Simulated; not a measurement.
System: InAs (F-43m), space group F-43m.

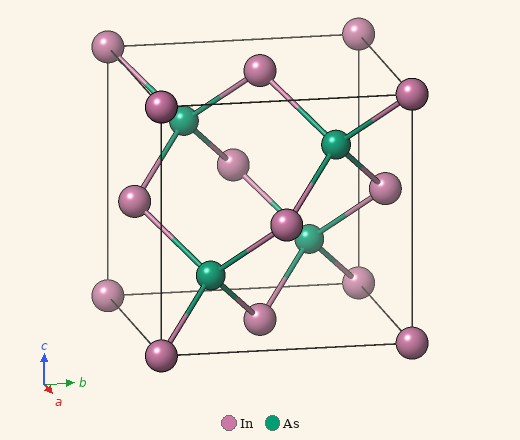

The structure (indium pink, arsenic teal). Bonds to atoms that aren't drawn are left out. Some periodic images of atoms are drawn too.

```
In As
1.0
     0.00000    3.01291    3.01291
     3.01291    0.00000    3.01291
     3.01291    3.01291    0.00000
In As
1 1
Cartesian
  0.0000 0.0000 0.0000
  1.5065 1.5065 1.5065
```

Level of theory: DFT LDA, scalar-relativistic, plane waves, PAW; PAW set soft_1. Run with cutoff 420 eV, 12×12×12 k-mesh, Methfessel-Paxton occupations, smearing width 0.2 eV, PAW set soft 1. Where the functional closes the gap at Γ, the partly filled states at that one point of a Γ-centred mesh soften the zone-centre modes by up to a few per cent. With no gap, or one that is small against the smearing, the frequencies hang on the k mesh and the smearing, most of all near Kohn anomalies. A semilocal functional can close a gap that the real compound would have, so the metallic treatment may be an artefact of the level. The PAW files were made for PBE and serve the other functionals too.

Patterns of degenerate modes are one choice out of their space.

The database entry behind the starting cell differs from later determinations by our own check (about 0.4 % short), so it need not match the best structure at ambient conditions.

**Question.** Give the vibrational modes at Γ at this level of theory.

2 atoms give 6 modes, of which three are translations at zero and 3 are optical. In the optical mode the centre of mass rests, so As takes the share M(In)/(M(As) + M(In)) = 61 % of the kinetic energy. The highest mode in this list at Γ, 213.7 cm⁻¹, has its largest share on As (61 % of the kinetic energy).

Modes at Γ, with each element's share of the kinetic energy:

```
mode  frequency (cm⁻¹)  symmetry  In %  As %
   1               0.0  acoustic    61    39
   2               0.0  acoustic    61    39
   3               0.0  acoustic    61    39
   4             213.7        T2    39    61
   5             213.7        T2    39    61
   6             213.7        T2    39    61
```

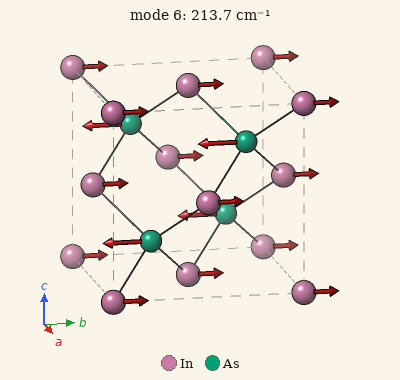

Displacement patterns of mode 6 at Γ; arrows are exaggerated.

The run (DFPT phonons, LDA, InAs, 2 atoms, k-mesh 12×12×12, cutoff 420 eV) took 16 s on 4 threads of Arm Neoverse V1, shared host.

[Logs are printed without paths, hosts, clocks, repeated set-up lines and the standing remarks that a program may print on its own settings, such as how far it seeks lower states.]

[Hosts, paths, dates, database ids (printed as entryN), source tags and the programs' standing remarks are cut or masked in the printed files.]
